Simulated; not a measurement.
# V_Si (−1) in a 72-atom cell of SiO2 (P3_221)

How does the lattice of SiO2 (P3_221) respond to V_Si at charge −1, and which states lie at the filling edge? The model is a cell of 72 host atoms with 1 Si taken out.

Method: plane-wave PAW DFT, PBEsol; relaxation and single points of a defect supercell at fixed charge in a uniform background.

### 1. Starting point

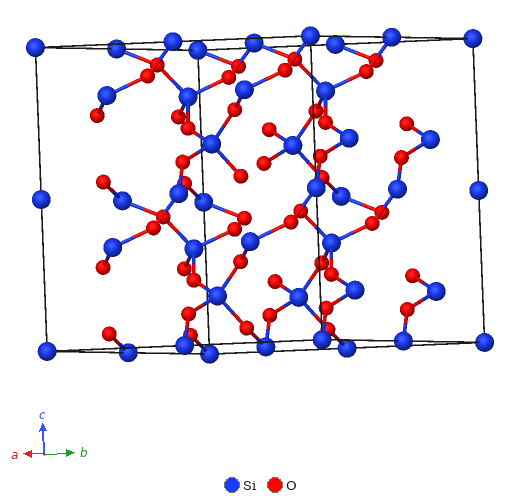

The cell as given, slightly off an axis (silicon blue, oxygen red). Bonds to atoms that aren't drawn are left out. Some periodic images of atoms are drawn too.

The cell holds 71 atoms: 23 Si and 48 O. Cell: a = 9.896 Å, b = 9.896 Å, c = 10.882 Å, α = 90.0°, β = 90.0°, γ = 120.0°. It derives from SiO2 (space group P3_221). Nearest the centre at fractional (0.265, 0.265, 0.500): O5 at 1.62 Å, O16 at 1.62 Å, O7 at 1.62 Å, O14 at 1.62 Å, Si45 at 3.08 Å, Si20 at 3.08 Å, Si10 at 3.08 Å, Si3 at 3.08 Å. The cell carries charge −1.

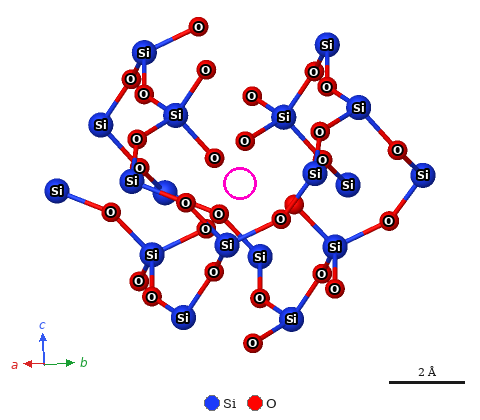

The atoms within 5 Å of the centre. A ring marks the centre wherever it is empty.

Screening for the image-charge correction: ε∞ = (2.49, 2.49, 2.52), ε0 = (4.63, 4.63, 4.85), from a response run on this crystal (DFPT, PBEsol) at that run's own cell.

The cell's shortest repeat is 9.9 Å.

The total moment is held at 3 μB.

### 2. Relaxing the atoms, PBEsol

Each atom starts 0.05 Å or so off its site in a random direction: a symmetric start keeps its symmetry, and would miss off-centre moves and Jahn–Teller distortions. Forces are taken at one point at (¼, ¼, ¼). The cell holds 1 electron more than the neutral one, with a uniform background that keeps it neutral on the whole. The moment is locked at 3 μB to get this spin state; other moments, where tried, are runs of their own.

Contents of qm1_M3.relax/input.yaml:

```yaml
crystal:
  lattice:
    - [9.89647401, 0.0, 0.0]
    - [-4.94823701, 8.5705979, 0.0]
    - [0.0, 0.0, 10.88248217]
  atoms:
    - { symbol: Si, position: [0.0, 0.23513139, 0.16666667] }
    - { symbol: Si, position: [0.26486861, 0.26486861, 0.0] }
    - { symbol: Si, position: [0.23513139, 0.0, 0.33333333] }
    - { symbol: O, position: [0.07267881, 0.36643258, 0.27399048] }
    - { symbol: O, position: [0.29375378, 0.42732119, 0.44065715] }
    - { symbol: O, position: [0.13356742, 0.20624622, 0.10732382] }
    - { symbol: O, position: [0.20624622, 0.13356742, 0.39267618] }
    - { symbol: O, position: [0.42732119, 0.29375378, 0.05934285] }
    - { symbol: O, position: [0.36643258, 0.07267881, 0.22600952] }
    - { symbol: Si, position: [0.0, 0.23513139, 0.66666667] }
    - { symbol: Si, position: [0.23513139, 0.0, 0.83333333] }
    - { symbol: O, position: [0.07267881, 0.36643258, 0.77399048] }
    - { symbol: O, position: [0.29375378, 0.42732119, 0.94065715] }
    - { symbol: O, position: [0.13356742, 0.20624622, 0.60732382] }
    - { symbol: O, position: [0.20624622, 0.13356742, 0.89267618] }
    - { symbol: O, position: [0.42732119, 0.29375378, 0.55934285] }
    - { symbol: O, position: [0.36643258, 0.07267881, 0.72600952] }
    - { symbol: Si, position: [0.0, 0.73513139, 0.16666667] }
    - { symbol: Si, position: [0.26486861, 0.76486861, 0.0] }
    - { symbol: Si, position: [0.23513139, 0.5, 0.33333333] }
    - { symbol: O, position: [0.07267881, 0.86643258, 0.27399048] }
    - { symbol: O, position: [0.29375378, 0.92732119, 0.44065715] }
    - { symbol: O, position: [0.13356742, 0.70624622, 0.10732382] }
    - { symbol: O, position: [0.20624622, 0.63356742, 0.39267618] }
    - { symbol: O, position: [0.42732119, 0.79375378, 0.05934285] }
    - { symbol: O, position: [0.36643258, 0.57267881, 0.22600952] }
    - { symbol: Si, position: [0.0, 0.73513139, 0.66666667] }
    - { symbol: Si, position: [0.26486861, 0.76486861, 0.5] }
    - { symbol: Si, position: [0.23513139, 0.5, 0.83333333] }
    - { symbol: O, position: [0.07267881, 0.86643258, 0.77399048] }
    - { symbol: O, position: [0.29375378, 0.92732119, 0.94065715] }
    - { symbol: O, position: [0.13356742, 0.70624622, 0.60732382] }
    - { symbol: O, position: [0.20624622, 0.63356742, 0.89267618] }
    - { symbol: O, position: [0.42732119, 0.79375378, 0.55934285] }
    - { symbol: O, position: [0.36643258, 0.57267881, 0.72600952] }
    - { symbol: Si, position: [0.5, 0.23513139, 0.16666667] }
    - { symbol: Si, position: [0.76486861, 0.26486861, 0.0] }
    - { symbol: Si, position: [0.73513139, 0.0, 0.33333333] }
    - { symbol: O, position: [0.57267881, 0.36643258, 0.27399048] }
    - { symbol: O, position: [0.79375378, 0.42732119, 0.44065715] }
    - { symbol: O, position: [0.63356742, 0.20624622, 0.10732382] }
    - { symbol: O, position: [0.70624622, 0.13356742, 0.39267618] }
    - { symbol: O, position: [0.92732119, 0.29375378, 0.05934285] }
    - { symbol: O, position: [0.86643258, 0.07267881, 0.22600952] }
    - { symbol: Si, position: [0.5, 0.23513139, 0.66666667] }
    - { symbol: Si, position: [0.76486861, 0.26486861, 0.5] }
    - { symbol: Si, position: [0.73513139, 0.0, 0.83333333] }
    - { symbol: O, position: [0.57267881, 0.36643258, 0.77399048] }
    - { symbol: O, position: [0.79375378, 0.42732119, 0.94065715] }
    - { symbol: O, position: [0.63356742, 0.20624622, 0.60732382] }
    - { symbol: O, position: [0.70624622, 0.13356742, 0.89267618] }
    - { symbol: O, position: [0.92732119, 0.29375378, 0.55934285] }
    - { symbol: O, position: [0.86643258, 0.07267881, 0.72600952] }
    - { symbol: Si, position: [0.5, 0.73513139, 0.16666667] }
    - { symbol: Si, position: [0.76486861, 0.76486861, 0.0] }
    - { symbol: Si, position: [0.73513139, 0.5, 0.33333333] }
    - { symbol: O, position: [0.57267881, 0.86643258, 0.27399048] }
    - { symbol: O, position: [0.79375378, 0.92732119, 0.44065715] }
    - { symbol: O, position: [0.63356742, 0.70624622, 0.10732382] }
    - { symbol: O, position: [0.70624622, 0.63356742, 0.39267618] }
    - { symbol: O, position: [0.92732119, 0.79375378, 0.05934285] }
    - { symbol: O, position: [0.86643258, 0.57267881, 0.22600952] }
    - { symbol: Si, position: [0.5, 0.73513139, 0.66666667] }
    - { symbol: Si, position: [0.76486861, 0.76486861, 0.5] }
    - { symbol: Si, position: [0.73513139, 0.5, 0.83333333] }
    - { symbol: O, position: [0.57267881, 0.86643258, 0.77399048] }
    - { symbol: O, position: [0.79375378, 0.92732119, 0.94065715] }
    - { symbol: O, position: [0.63356742, 0.70624622, 0.60732382] }
    - { symbol: O, position: [0.70624622, 0.63356742, 0.89267618] }
    - { symbol: O, position: [0.92732119, 0.79375378, 0.55934285] }
    - { symbol: O, position: [0.86643258, 0.57267881, 0.72600952] }
  host:
    repeats: [2, 2, 2]
    atoms:
      - { symbol: Si, position: [0.0, 0.47026278, 0.33333333] }
      - { symbol: Si, position: [0.52973722, 0.52973722, 0.0] }
      # ... 7 more atoms of the perfect host
total_charge: -1
basis:
  ecutwfc: 420
  xc_grid: 2
hamiltonian:
  xc: pbesol
  pseudopotentials: { kind: paw, paw: { folder: soft_1 }, xc_functional: pbe }
kpoints:
  mp_grid: { grid: [1, 1, 1], shift: [0.25, 0.25, 0.25] }
magnetization:
  spin_polarized: true
  initial_magnetization: 3
  spin_locking: { lock_magnetization: hard }
scf:
  occupations: { method: fixed }
  max_iter: 80
output:
  forces: true
  charged_corrections:
    epsilon: [2.49, 2.49, 2.52]
    static_epsilon: [4.63, 4.63, 4.85]
    defect_position: [0.264869, 0.264869, 0.5]
relax:
  f_tol: 0.02
  max_steps: 80
  random_displacement: { amplitude: 0.05, seed: 2456 }
checkpoint:
  write: "../qm1_M3.relax.run"
  compress: false
  write_wavefunctions: true
  write_every: 100000
```

On the command line:

```console
> dft run input.yaml --threads 8 --pin off --max-ram 22609MiB --backend cpu --events-out ev --progress --plain --runs-dir out
```

Numbers of over 12 decimals in the logs are rounded to 6 here.

Log:

```text
[... repeated set-up lines and file paths are left out, and long positions are rounded to six places ...]
Engine: dft, aarch64-unknown-linux-gnu
Pseudopotentials: kind: paw
Pseudopotential: Si, paw, valence charge 4, recommended cutoff 420 eV (normal), soft_1/Si.paw
Pseudopotential: O, paw, valence charge 6, recommended cutoff 420 eV (normal), soft_1/O.paw
Functional definition: PBEsol
  exchange = pbesol_x
  correlation = pbesol_c
Crystal: 71 atoms, lattice volume = 923.038 Å³
Basis set: ecut = 420 eV, 18049 PW (Γ), exchange–correlation on 144×144×150 points (8 copies of the dense FFT grid, shifted against one another)
Bands: 263, of which v1, the nominal top of the filled ones, is band 191 counted from 1 (190 counted from 0)
Symmetry: 1 space group operations
k-points: 1
Non-local potential: Si, projectors of the file, l = 0: 2, l = 1: 2, l = 2: 1
Non-local potential: O, projectors of the file, l = 0: 2, l = 1: 2, l = 2: 1
PAW form: soft (Blöchl's): semilocal exchange-correlation on the pseudo side does not see the compensation charge
PAW frozen core: Si, regenerated for the run's functional, and the local potential with it (the file was generated under x = pbe(κ = 0.804, μ = 0.219515), c = pbe(β = 0.066725))
PAW frozen core: O, regenerated for the run's functional, and the local potential with it (the file was generated under x = pbe(κ = 0.804, μ = 0.219515), c = pbe(β = 0.066725))
PAW one-centre angular grid: Si, 110 points (default); XC on 64 Gauss nodes
PAW one-centre angular grid: O, 110 points (default); XC on 64 Gauss nodes
Initial density: superposition of atomic densities (chi_scale 0.1, normalization cell, long waves kept (reshape's long-wave potential 0.32 eV rms))
Starting moments: Σ|m| = 3 μB on 71 of 71 sites
Initial wavefunctions: pseudopotential atomic-orbital guess
Functional: x = pbesol(κ = 0.804, μ = 0.123457), c = pbesol(β = 0.046)
SCF iter   1: F=—  HF=-41304.096233 eV  |F-HF|=—  |Δ(HF+E_count)|=         —  Δρ=6.32e-2 (↑5.80e-2 ↓6.32e-2)  dr2=1.14e2  dr2_m=2.41e0  M=3.000 μB ∫|m|=3.127 μB  β_m=0.30  ethr=3.10e-3  ⟨swp⟩=5.0  Hψ=1714  notcnv=0  defer=136
preconditioner: auto → Resta (q_TF=auto, 2.354 Å⁻¹)  ε∞=2.9  [insulator: Δε(μ)=0.142 eV  Ē_g=17.395 eV  n_scr=212 (ndim 8)  ℏωp=23.9 eV  f_vac=0.011  ε∞_Penn≈2.9]
spin=Collinear: Resta preconditioning applied to the charge; magnetization (m = ρ↑ − ρ↓) channel mixes plain (no charge-response kernel on spin).
SCF iter   2: F=—  HF=-41280.658232 eV  |F-HF|=—  |Δ(HF+E_count)|=    2.34e1  Δρ=4.09e-2 (↑2.88e-2 ↓4.09e-2)  dr2=3.83e1  dr2_m=2.17e0  M=3.000 μB ∫|m|=3.132 μB  β_m=0.39  ethr=3.10e-3  ⟨swp⟩=3.0  Hψ=936  notcnv=0  defer=139
SCF iter   3: F=—  HF=-41279.409179 eV  |F-HF|=—  |Δ(HF+E_count)|=    1.25e0  Δρ=4.43e-2 (↑1.86e-2 ↓4.43e-2)  dr2=3.50e1  dr2_m=2.63e0  M=3.000 μB ∫|m|=3.197 μB  β_m=0.35  ethr=3.10e-3  ⟨swp⟩=3.5  Hψ=895  notcnv=0  defer=138
SCF iter   4: F=—  HF=-41275.067342 eV  |F-HF|=—  |Δ(HF+E_count)|=    4.34e0  Δρ=2.43e-2 (↑1.19e-2 ↓2.43e-2)  dr2=9.14e0  dr2_m=9.92e-1  M=3.000 μB ∫|m|=3.132 μB  β_m=0.59  ethr=3.10e-3  ⟨swp⟩=2.5  Hψ=843  notcnv=0  defer=139
SCF iter   5: F=—  HF=-41276.022057 eV  |F-HF|=—  |Δ(HF+E_count)|=   9.55e-1  Δρ=3.53e-2 (↑7.29e-3 ↓3.53e-2)  dr2=2.12e1  dr2_m=1.97e0  M=3.000 μB ∫|m|=3.237 μB  β_m=0.44  ethr=2.40e-3  ⟨swp⟩=3.0  Hψ=845  notcnv=0  defer=139  recentre
SCF iter   6: F=—  HF=-41275.176765 eV  |F-HF|=—  |Δ(HF+E_count)|=   8.45e-1  Δρ=2.83e-2 (↑3.35e-3 ↓2.83e-2)  dr2=1.27e1  dr2_m=1.54e0  M=3.000 μB ∫|m|=3.210 μB  β_m=0.35  ethr=2.40e-3  ⟨swp⟩=2.5  Hψ=762  notcnv=0  defer=140
SCF iter   7: F=—  HF=-41274.521093 eV  |F-HF|=—  |Δ(HF+E_count)|=   6.56e-1  Δρ=1.21e-2 (↑1.39e-3 ↓1.21e-2)  dr2=1.93e0  dr2_m=2.90e-1  M=3.000 μB ∫|m|=3.119 μB  β_m=0.30  ethr=2.40e-3  ⟨swp⟩=1.5  Hψ=551  notcnv=0  defer=137
SCF iter   8: F=—  HF=-41274.498218 eV  |F-HF|=—  |Δ(HF+E_count)|=   2.29e-2  Δρ=9.69e-3 (↑9.61e-4 ↓9.69e-3)  dr2=1.24e0  dr2_m=1.96e-1  M=3.000 μB ∫|m|=3.114 μB  β_m=0.27  ethr=5.07e-4  ⟨swp⟩=1.5  Hψ=467  notcnv=0  defer=137
SCF iter   9: F=—  HF=-41274.475041 eV  |F-HF|=—  |Δ(HF+E_count)|=   2.32e-2  Δρ=4.29e-3 (↑9.62e-4 ↓4.29e-3)  dr2=8.41e-2  dr2_m=3.74e-2  M=3.000 μB ∫|m|=3.101 μB  β_m=0.63  ethr=3.25e-4  ⟨swp⟩=1.5  Hψ=390  notcnv=0  defer=138
SCF iter  10: F=—  HF=-41274.525457 eV  |F-HF|=—  |Δ(HF+E_count)|=   5.04e-2  Δρ=8.26e-3 (↑5.33e-4 ↓8.26e-3)  dr2=9.77e-1  dr2_m=1.44e-1  M=3.000 μB ∫|m|=3.117 μB  β_m=0.63  ethr=2.21e-5  ⟨swp⟩=3.0  Hψ=689  notcnv=0  defer=141
SCF iter  11: F=—  HF=-41274.515077 eV  |F-HF|=—  |Δ(HF+E_count)|=   1.04e-2  Δρ=1.72e-3 (↑2.58e-4 ↓1.72e-3)  dr2=2.60e-2  dr2_m=6.48e-3  M=3.000 μB ∫|m|=3.108 μB  β_m=0.62  ethr=2.21e-5  ⟨swp⟩=2.5  Hψ=701  notcnv=0  defer=141
SCF iter  12: F=—  HF=-41274.517144 eV  |F-HF|=—  |Δ(HF+E_count)|=   2.07e-3  Δρ=7.25e-4 (↑1.35e-4 ↓7.25e-4)  dr2=4.94e-3  dr2_m=1.30e-3  M=3.000 μB ∫|m|=3.110 μB  β_m=0.71  ethr=6.82e-6  ⟨swp⟩=2.0  Hψ=552  notcnv=0  defer=141
SCF iter  13: F=—  HF=-41274.516540 eV  |F-HF|=—  |Δ(HF+E_count)|=   6.04e-4  Δρ=7.82e-4 (↑7.99e-5 ↓7.82e-4)  dr2=7.77e-3  dr2_m=1.32e-3  M=3.000 μB ∫|m|=3.110 μB  β_m=0.75  ethr=1.30e-6  ⟨swp⟩=2.0  Hψ=684  notcnv=0  defer=141
[...]
relax step   5: F+E_penalty+E_count = -41277.95598193 eV  Δ(F+E_penalty+E_count) = -4.446e-2 eV  max|allowed force component| = 2.136e-1 eV/Å  Δτ_max = 0.0762 Å  (12 SCF iters, dr2 threshold 2.77e-6 eV, accepted)
relax step   6: F+E_penalty+E_count = -41278.01180295 eV  Δ(F+E_penalty+E_count) = -5.582e-2 eV  max|allowed force component| = 1.307e-1 eV/Å  Δτ_max = 0.1728 Å  (11 SCF iters, dr2 threshold 5.28e-6 eV, accepted)
relax step   7: F+E_penalty+E_count = -41278.01921146 eV  Δ(F+E_penalty+E_count) = -7.409e-3 eV  max|allowed force component| = 5.199e-2 eV/Å  Δτ_max = 0.0346 Å  (10 SCF iters, dr2 threshold 6.39e-6 eV, accepted)
relax step   8: F+E_penalty+E_count = -41278.02531743 eV  Δ(F+E_penalty+E_count) = -6.106e-3 eV  max|allowed force component| = 2.747e-2 eV/Å  Δτ_max = 0.0366 Å  (10 SCF iters, dr2 threshold 4.28e-7 eV, accepted)
relax step   9: F+E_penalty+E_count = -41278.02583681 eV  Δ(F+E_penalty+E_count) = -5.194e-4 eV  max|allowed force component| = 2.417e-2 eV/Å  Δτ_max = 0.0170 Å  (11 SCF iters, accepted)
[...]
relax step  10: F+E_penalty+E_count = -41278.02608936 eV  Δ(F+E_penalty+E_count) = -2.526e-4 eV  max|allowed force component| = 9.756e-3 eV/Å  Δτ_max = 0.0038 Å  (9 SCF iters, accepted)
NSCF: frozen V_eff on 1 k-points
the band table was solved once a step of the walk had ended and its energy, with any forces and stress, was formed, with the checks that follow a solve (2897 applications of the Hamiltonian). They found nothing against the state; [...]
SCF converged after 9 iterations
Stability checked in part: among states of this total moment the steps that led to this state did not find it unstable. No probe was made; neither looks for a lower state of another moment (fixed_total_moment; see scf.lower_state_search)
Magnetization: 3.0000 μB (192.0000 up, 189.0000 down)
Absolute magnetization: 3.1235 μB (∫|ρ↑−ρ↓|, with the PAW one-centre terms)
Spin contamination: 0.0117 ħ² per cell (⟨S²⟩ above its minimum at these occupations)
Per-site moments (μB) at R_I (Å): [(-4.203403891135469e-5, 0.666059), (4.258090691499581e-6, 0.667033), (4.6755992346189375e-5, 0.669930), [... 68 left out ...]
Free energy (F): -41278.026089 eV
Harris-Foulkes:  -41278.026089 eV  (|F-HF|=8.66e-10)
Internal energy: -41278.026089 eV  (E = F + TS)
E sigma→0 (E₀):  -41278.026089 eV
Fermi energy:    3.234273 (↑ 2.690641, ↓ 3.234273) eV
--- Per-component energies (eV) ---
  E_band       = -1777.020877
  E_kinetic    = 9232.887068
  E_local      = -23455.497082  (includes V_loc(G=0)·N_el)
  E_nonlocal   = 3040.651146
  E_hartree    = 8532.776336
  E_xc         = -4703.882884
  E_vxc        = -5485.076187  (∫ρ·V_xc dr)
  E_paw        = -19030.468724  (= ΣΔE_a)
  E_vpaw       = -2175.577653  (= ΣTr[D̂ρ^β])
  E_aug_tail   = 0.039704  (compensation charges beyond the density's cutoff)
  E_ewald      = -14896.951369
  E_core_change = 2.419716  (= ΣΔE_core)
  E_smearing   = -0.000000  (= −TS)
  E_closure    = -0.000000  (closes the sum)
  E_deformation_potential = -11.395244  (in the stress; not in F)
  Σ components = -41278.026089   (vs F -41278.026089, Δ=0.00e0)
--- Forces (eV/Å), atoms counted from 1 ---
  atom   1  Si     0.00131750     0.00501306     0.00579524
  atom   2  Si    -0.00187974    -0.00425699     0.00034832
  atom   3  Si     0.00352529    -0.00172918    -0.00260411
  atom   4  O     -0.00132699    -0.00314172    -0.00649589
  atom   5  O      0.00108384     0.00207102     0.00033946
  [... 1 atom left out ...]
  atom   7  O     -0.00117134    -0.00345807    -0.00044869
  [... 2 atoms left out ...]
  atom  10  Si    -0.00469273    -0.00117261    -0.00409102
  [... 3 atoms left out ...]
  atom  14  O     -0.00606510    -0.00048484     0.00271108
  [... 1 atom left out ...]
  atom  16  O      0.00463784     0.00211636     0.00257844
  atom  17  O      0.00106348    -0.00646950     0.00412295
  [... 2 atoms left out ...]
  atom  20  Si    -0.00306404     0.00011238     0.00393917
  [... 24 atoms left out ...]
  atom  45  Si     0.00271686    -0.00252042    -0.00660598
  [... 26 atoms left out ...]
  max |Σ_I F_I| component: 3.19e-5 eV/Å
--- Charged-cell corrections in eV (Makov–Payne, q = -1.000 e, ε = [4.630, 4.630, 4.850]) ---
  F (periodic)     = -41278.026089  (uncorrected; the corrections below are reported, never added to it)
  E_corr1          = +0.446651  (monopole, q²α_M/2ε̄L, of the cell on which ε is isotropic)
  F Makov-Payne    = -41277.579438  (F + E_corr1; no measured alignment; for a localised charge, not one spread in a band: unchecked)
  no potential alignment in this run, which stands beside a crystal: run the host's input off dft write-host-input, and read the two finished runs by dft place-levels (neither reads a slab, a wire or a sheet, whose cell leaves a vacuum)
--- Band table (eV) ---
  k-point 0 ↑: bands = ["-17.1600", "-17.0219", "-16.9945", "-16.9295", [... 255 left out ...] "13.7093", "13.7859", "13.8169", "13.8761"]
  k-point 0 ↓: bands = ["-17.1568", "-17.0198", "-16.9900", "-16.9261", [... 255 left out ...] "13.7521", "13.8173", "13.8456", "13.9043"]
--- Relaxed structure (10 steps of the walk, 10 accepted, 0 SCFs on fresh bases) ---
  F+E_penalty+E_count = -41278.02608936 eV   max|allowed force component| = 9.756e-3 eV/Å
  atoms:
    - { symbol: Si, position: [-0.001805, 0.234294, 0.169849] }
    - { symbol: Si, position: [0.258371, 0.258012, -0.000282] }
    - { symbol: Si, position: [0.246344, 0.010941, 0.339336] }
    - { symbol: O, position: [0.073226, 0.356721, 0.281924] }
    - { symbol: O, position: [0.285312, 0.442224, 0.475707] }
    [... 1 atom left out ...]
    - { symbol: O, position: [0.231736, 0.153078, 0.400011] }
    [... 2 atoms left out ...]
    - { symbol: Si, position: [0.011200, 0.245997, 0.659942] }
    [... 3 atoms left out ...]
    - { symbol: O, position: [0.153133, 0.231196, 0.599045] }
    [... 1 atom left out ...]
    - { symbol: O, position: [0.442210, 0.285318, 0.523701] }
    - { symbol: O, position: [0.356686, 0.073177, 0.717450] }
    [... 2 atoms left out ...]
    - { symbol: Si, position: [0.230798, 0.490217, 0.349532] }
    [... 24 atoms left out ...]
    - { symbol: Si, position: [0.490288, 0.230594, 0.649772] }
    [... 26 atoms left out ...]
```

The job ended after 3.3 min (8 threads of Arm Neoverse V2, shared host; peak memory 2.7 GiB; 22 min of CPU time).

Relaxation path:

```csv
step,energy less that of the first step (eV),largest force component (eV/Å)
1,0.0000,4.2225
2,-1.9327,2.6549
3,-3.2238,0.6193
4,-3.3951,0.2107
5,-3.4395,0.2136
6,-3.4954,0.1307
7,-3.5028,0.0520
8,-3.5089,0.0275
9,-3.5094,0.0242
10,-3.5096,0.0098
```

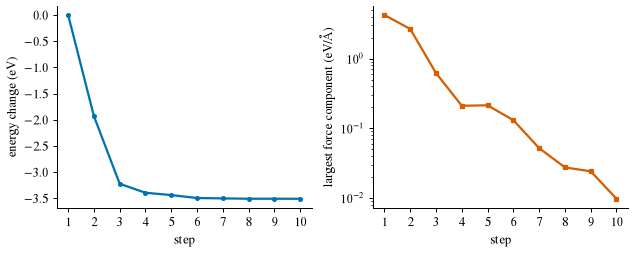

Energy and largest force along the relaxation.

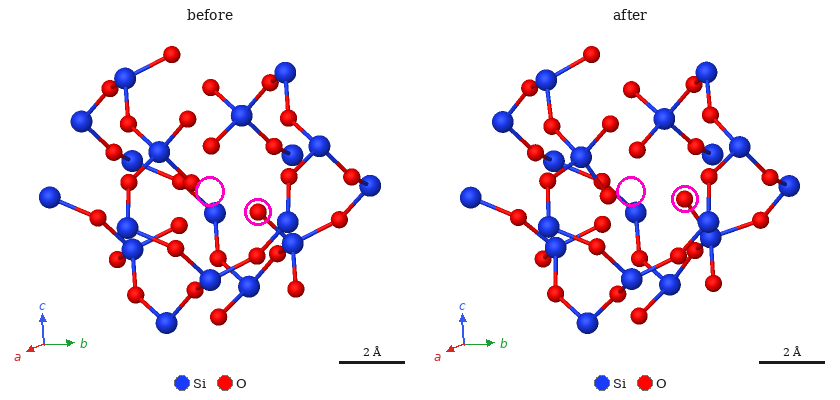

Before and after: the atoms that start within 5 Å of the centre. O5, which moves most, is ringed if it is among them. A ring with no atom in it marks the empty centre.

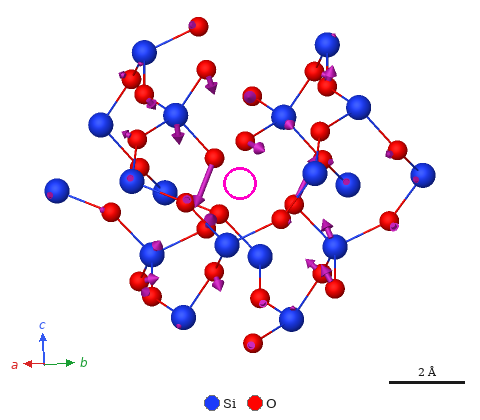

Displacements in the relaxation from the typed sites near the centre, exaggerated, the mean shift taken out; the longest in the cell stands for 0.44 Å. A ring marks the centre wherever it is empty.

The atoms that moved most (Å, from the sites as typed, ahead of the random displacement, the mean shift of all atoms taken out):

```
atom      dx      dy      dz  length
  O5  -0.158   0.132   0.385   0.437
 O16   0.189  -0.068  -0.384   0.433
  O7   0.155   0.172   0.084   0.246
 O14   0.070   0.218  -0.086   0.245
Si45  -0.074  -0.034  -0.180   0.198
Si20   0.005  -0.079   0.180   0.197
 O48  -0.085  -0.005  -0.163   0.184
 O26   0.038  -0.076   0.163   0.184
```

The largest force component ends at 0.0098 eV/Å, within the tolerance of 0.02 eV/Å. The energy fell by 3.51 eV, counted from the randomly displaced start.

The atoms nearest to the centre after the run:

```
atom  distance (Å)
 O14         1.458
  O7         1.467
 O16         1.683
  O5         1.684
Si45         2.916
Si20         2.919
Si10         2.983
 Si3         2.991
```

[end of part 1 of 2]

[Logs are printed without paths, hosts, clocks, repeated set-up lines and the standing remarks that a program may print on its own settings, such as how far it seeks lower states.]

[Hosts, paths, dates, database ids (printed as entryN), source tags and the programs' standing remarks are cut or masked in the printed files.]

[A defect's name tells the site on which it was built; relaxed atoms can leave that site.]

[For some hosts the program warned that the k-mesh of the response run may be too coarse for force constants and the static dielectric constant; such warnings are not shown here.]
